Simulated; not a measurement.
# Ti_Si (0) in a 126-atom cell of Si3N4 (P6_3/m), part 2 of 2

Wanted: the geometry of Ti_Si at charge 0 in Si3N4 (P6_3/m), and the states that it brings. We take a cell of 126 host atoms with 1 Si taken out and 1 Ti put in.

Plane-wave PAW DFT, PBEsol; relaxation and single points of a defect supercell.

So far: The structure; Relaxation, PBEsol.

## (2) Relaxation, PBEsol (continued)

Level of this step: plane-wave PAW DFT, PBEsol; relaxation of all atoms of a defect supercell; PAW set soft_1.

Step by step:

```tsv
step	energy less that of the first step (eV)	largest force component (eV/Å)
1	0.0000	4.6488
2	-3.9300	2.2722
3	-5.9376	0.2322
4	-5.9630	0.0969
5	-5.9650	0.0155
6	-5.9650	0.0156
```

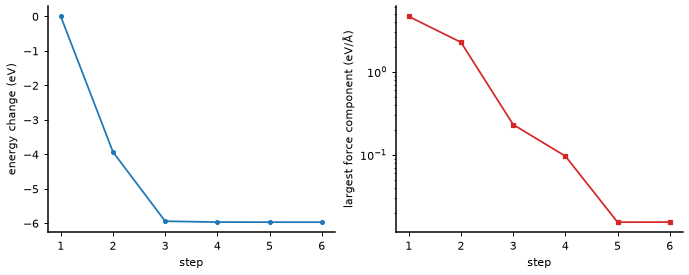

Energy and largest force along the relaxation.

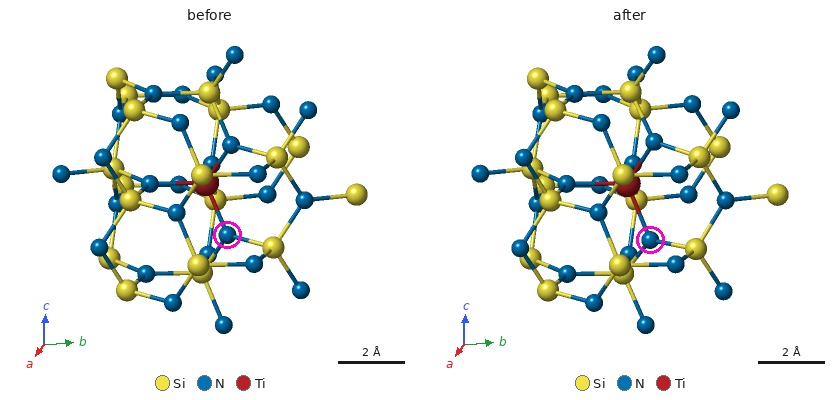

Before and after: the atoms that start within 5 Å of the centre. N71, which moves most, is ringed if it is among them.

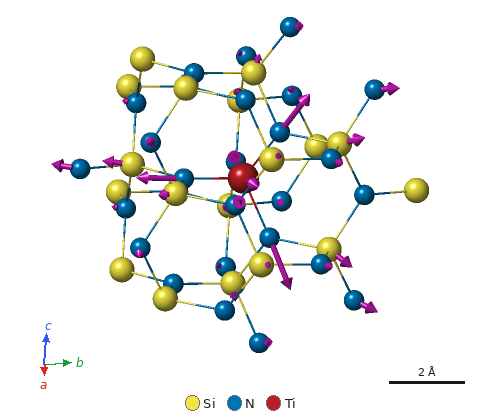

Displacements in the relaxation from the typed sites near the centre, exaggerated, the mean shift taken out; the longest in the cell stands for 0.16 Å.

The atoms that moved most (Å, from the sites as typed, ahead of the random displacement, the mean shift of all atoms taken out):

```tsv
atom	dx	dy	dz	length
N71	0.010	0.089	-0.133	0.160
N113	0.009	0.088	0.132	0.159
N62	0.100	-0.095	0.000	0.138
N76	0.014	-0.073	0.000	0.074
Ti44	0.042	0.061	0.000	0.074
N67	-0.058	-0.042	0.000	0.072
Si47	0.000	0.064	-0.029	0.070
Si89	0.000	0.063	0.028	0.069
```

The largest force component ends at 0.0156 eV/Å, within the tolerance of 0.02 eV/Å. The energy fell by 5.97 eV, counted from the randomly displaced start.

Neighbours of Ti44 at the end:

```tsv
atom	distance (Å)
N113	1.867
N71	1.867
N62	1.875
N67	1.883
Si2	2.941
Si86	2.941
N83	2.970
Si56	3.009
```

## (3) Single point on the relaxed structure

Defect states can disperse in a cell of this size, so the energy is taken again at a 2×2×2 shifted mesh, on the relaxed structure. This run also reports how far each state near the gap is spread.

The sampling is now a 2×2×2 shifted mesh.

File q0.point/input.yaml:

```yaml
crystal:
  checkpoint: "../q0.relax.run"
  host: checkpoint
basis:
  ecutwfc: 420
  xc_grid: 2
hamiltonian:
  xc: pbesol
  pseudopotentials: { kind: paw, paw: { folder: soft_1 }, xc_functional: pbe }
kpoints:
  mp_grid: { grid: [2, 2, 2], shift: [0.5, 0.5, 0.5] }
scf:
  occupations: { method: fermi_dirac, width: 0.01 }
  max_iter: 60
output:
  forces: true
  eigenvalues: true
  charged_corrections:
    epsilon: [4.29, 4.29, 4.37]
    static_epsilon: [8.29, 8.29, 8.25]
    defect_position: [0.352834, 0.473222, 0.583333]
  eigenstates: { localisation: true }
  populations: true
  band_densities: [{ bands: [v1, v1] }, { bands: [c1, c1] }]
  write_density: true
  write_potential: true
  volumetric_format: npy
checkpoint:
  read: "../q0.relax.run"
  write: "../q0.point.run"
  compress: false
  write_wavefunctions: false
  write_every: 100000
```

Command:

```console
dft run input.yaml --threads 4 --pin off --max-ram 15073MiB --backend cpu --events-out ev --progress --plain --runs-dir out
```

Numbers of over 12 decimals in the logs are rounded to 6 here.

The log of the run:

```text
[...]
crystal.checkpoint: the structure is that of <dir>, a `relax` run, at its step 6: its result, under pbesol at a charge of 0 e; 126 atoms read, 0 with a starting moment; crystal.structure_sha256 for this input is
[...]
Crystal: 126 atoms, lattice volume = 1318.628 Å³
Basis set: ecut = 420 eV, 25805 PW (Γ), exchange–correlation on 180×180×120 points (8 copies of the dense FFT grid, shifted against one another)
Bands: 418, of which v1, the nominal top of the filled ones, is band 292 counted from 1 (291 counted from 0)
Symmetry: 1 space group operations
[...]
k-points: 4 of 8 (time reversal used)
[...]
SCF iter   5: F=-62816.468668 eV  HF=-62816.468668 eV  |F-HF|=1.39e-8  |Δ(HF+E_count)|=   4.78e-9  Δρ=9.23e-7  dr2=1.78e-8  ethr=1.71e-11  ⟨swp⟩=14.8  Hψ=10373  notcnv=0
SCF 1 converged in 5 iterations: F = -62816.468668 eV  dr2 = 1.78e-8
[...]
SCF converged after 5 iterations
Free energy (F): -62816.468668 eV
[...]
Internal energy: -62816.468668 eV  (E = F + TS)
E sigma→0 (E₀):  -62816.468668 eV
Fermi energy:    9.446572 eV
[...]
--- Forces (eV/Å), atoms counted from 1 ---
  atom   1  Si    -0.00174013     0.00606190    -0.00085087
  atom   2  Si     0.00375894     0.00076885     0.00977310
  [... 41 atoms left out ...]
  atom  44  Ti    -0.00229774    -0.00420360     0.00104249
  [... 7 atoms left out ...]
  atom  52  Si     0.00047199    -0.00323968    -0.00029995
  [... 3 atoms left out ...]
  atom  56  Si     0.01058804    -0.00771352     0.00117692
  [... 5 atoms left out ...]
  atom  62  N     -0.01419350     0.00754174    -0.00098040
  [... 4 atoms left out ...]
  atom  67  N     -0.01372056    -0.00921819    -0.00342504
  [... 3 atoms left out ...]
  atom  71  N      0.00750514     0.00277322    -0.00030196
  [... 11 atoms left out ...]
  atom  83  N      0.00272416     0.00605845     0.00074052
  [... 2 atoms left out ...]
  atom  86  Si     0.00407103     0.00151892    -0.00934631
  [... 26 atoms left out ...]
  atom 113  N      0.01125935     0.00552071     0.00406055
  [... 13 atoms left out ...]
  max |Σ_I F_I| component: 1.67e-5 eV/Å
--- Band table (eV) ---
[...]
[... further k-points left out ...]
--- Löwdin populations: 126 sites ---
  site symbol       q [e]
     0     Si      2.6434
     1     Si      2.6611
  [... 41 atoms left out ...]
    43     Ti     10.7921
  [... 7 atoms left out ...]
    51     Si      2.6541
  [... 3 atoms left out ...]
    55     Si      2.6591
  [... 5 atoms left out ...]
    61      N      5.8627
  [... 4 atoms left out ...]
    66      N      5.8488
  [... 3 atoms left out ...]
    70      N      5.8601
  [... 11 atoms left out ...]
    82      N      5.8996
  [... 2 atoms left out ...]
    85     Si      2.6611
  [... 26 atoms left out ...]
   112      N      5.8600
  [... 13 atoms left out ...]
  spilling = 0.013781 (of n_electrons = 584.000000)
--- Band densities, each state counted as filled ---
  window                                       electrons  max residual (eV)  cut levels
  bands: [v1, v1]                               2.000000             1.1e-9           0
  bands: [c1, c1]                               2.000000             3.0e-4           0
```

It took 4 min on 4 threads of Arm Neoverse V1, shared host; peak memory 9 GiB.

In the SCF lines HF is the Harris–Foulkes energy and dr2 the Hartree energy of the density residual, in eV; the loop may stop once dr2 is under the threshold and the program's other checks hold. Hψ counts applications of the Hamiltonian.

Under PBEsol at a 2×2×2 shifted mesh the largest force component on this structure is 0.01 eV/Å.

From eigenstates.tsv, first k-point; energies on the run's zero. The participation number counts the atoms that a state is spread over, of 126; bands count from 0.

```tsv
spin	band	energy (eV)	occupation	participation	largest share on	share
both	286	7.670	2.00	66.5	N62	0.03
both	287	7.683	2.00	69.6	N124	0.03
both	288	7.816	2.00	31.4	N20	0.08
both	289	7.829	2.00	29.5	N103	0.06
both	290	7.898	2.00	78.6	N25	0.02
both	291	7.949	2.00	60.0	N19	0.03
both	292	10.849	0.00	2.1	Ti44	0.68
both	293	11.261	0.00	2.3	Ti44	0.65
both	294	11.672	0.00	4.0	Ti44	0.48
both	295	12.018	0.00	3.6	Ti44	0.51
both	296	12.293	0.00	4.1	Ti44	0.48
```

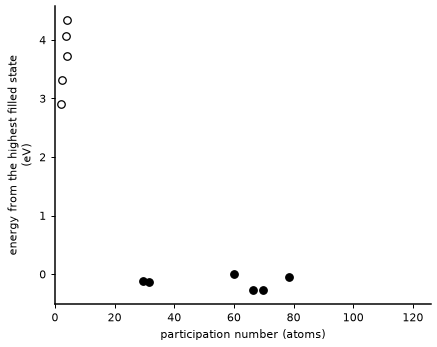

States next to the filling edge at the first k-point: energy against spread. Filled marks are occupied, open marks empty.

Under PBEsol at the first k-point of a 2×2×2 shifted mesh, the highest filled state is spread over 60 of 126 atoms, and the lowest empty one, 2.90 eV above it, is spread over 2 of 126 atoms.

Valence electrons by atom (Löwdin), nearest atoms first, with the excess over far atoms of the same element, which can also hold differences between inequivalent host sites (the log counts sites from 0):

```tsv
atom	distance from the centre (Å)	electrons	excess
Ti44	0.07	10.792	-
N67	1.81	5.849	-0.056
N62	1.87	5.863	-0.042
N71	1.89	5.860	-0.045
N113	1.90	5.860	-0.045
Si2	2.94	2.661	0.017
Si86	2.94	2.661	0.017
N83	3.03	5.900	-0.005
```

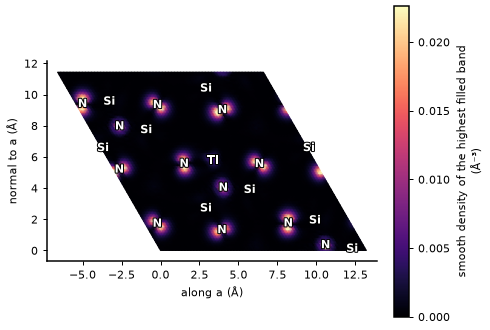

Smooth density of the highest filled band in the ab plane at fractional z = 0.583, through the centre, with atoms of Si and Ti and N within 0.45 Å of it.

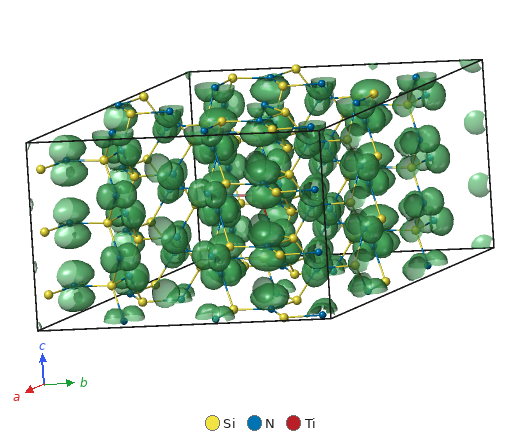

Surface of smooth density of the highest filled band = 0.0029 Å⁻³, which holds about 70 % of the integral of its size.

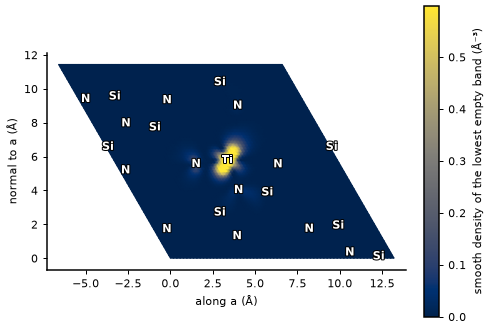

Smooth density of the lowest empty band in the ab plane at fractional z = 0.583, through the centre, with atoms of Si and Ti and N within 0.45 Å of it.

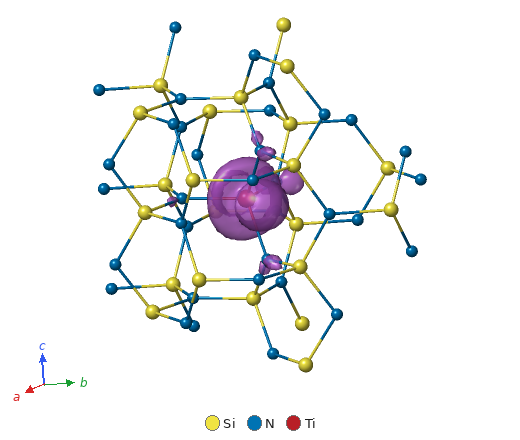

Surface of smooth density of the lowest empty band = 0.042 Å⁻³, which holds about 70 % of the integral of its size. Atoms within 5.5 Å of the centre are drawn.

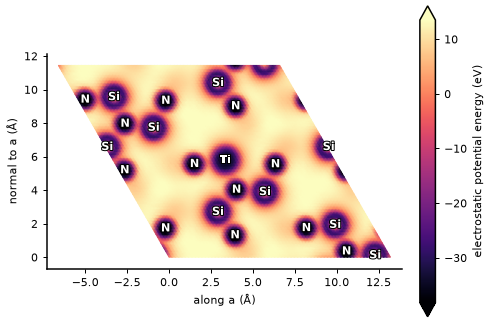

Electrostatic potential energy in the ab plane at fractional z = 0.583, through the centre, with atoms of Si and Ti and N within 0.45 Å of it. With pseudopotentials it is smooth inside the atoms' cores, unlike the true potential.

## (4) What came out

```json
{
 "charge": "0",
 "total moment": "none, the run has no spin polarisation",
 "energy gained in the first finished relaxation of this state as set up": "5.97 eV, from the randomly displaced start",
 "largest displacement from the ideal sites": "0.16 Å",
 "neighbours of Ti44": "N 1.87, N 1.87, N 1.88, N 1.88, Si 2.94, Si 2.94, N 2.97 Å",
 "move of Ti44 off its site": "0.07 Å",
 "highest filled state at the first k-point": "spread over 60 of 126 atoms",
 "lowest empty state at the first k-point": "2.90 eV above it, spread over 2 of 126 atoms"
}
```

In words: At charge 0 the cell relaxes by 5.97 eV from its start (a figure that depends in part on that start) in its first finished relaxation; after the last one (PBEsol) atoms stand up to 0.16 Å from the ideal sites; at the first k-point the highest filled state is spread over 60 of 126 atoms and the lowest empty one lies 2.90 eV above it. place-levels (PBEsol) holds charge 0 at 0 μB, and puts (0/−1) at 3.13 eV above the valence top, with a gap of 4.19 eV. The energy fell by 5.965 eV from the randomly displaced start; against the sites as typed, N71 ends farthest off, by 0.16 Å, once the mean shift is taken out. Keep in mind: the images are only 8.7 Å apart; PBEsol makes the gap too small and tends to spread out bound carriers.

[Logs are printed without paths, hosts, clocks, repeated set-up lines and the standing remarks that a program may print on its own settings, such as how far it seeks lower states.]

[Hosts, paths, dates, database ids (printed as entryN), source tags and the programs' standing remarks are cut or masked in the printed files.]

[A defect's name tells the site on which it was built; relaxed atoms can leave that site.]

[For some hosts the program warned that the k-mesh of the response run may be too coarse for force constants and the static dielectric constant; such warnings are not shown here.]
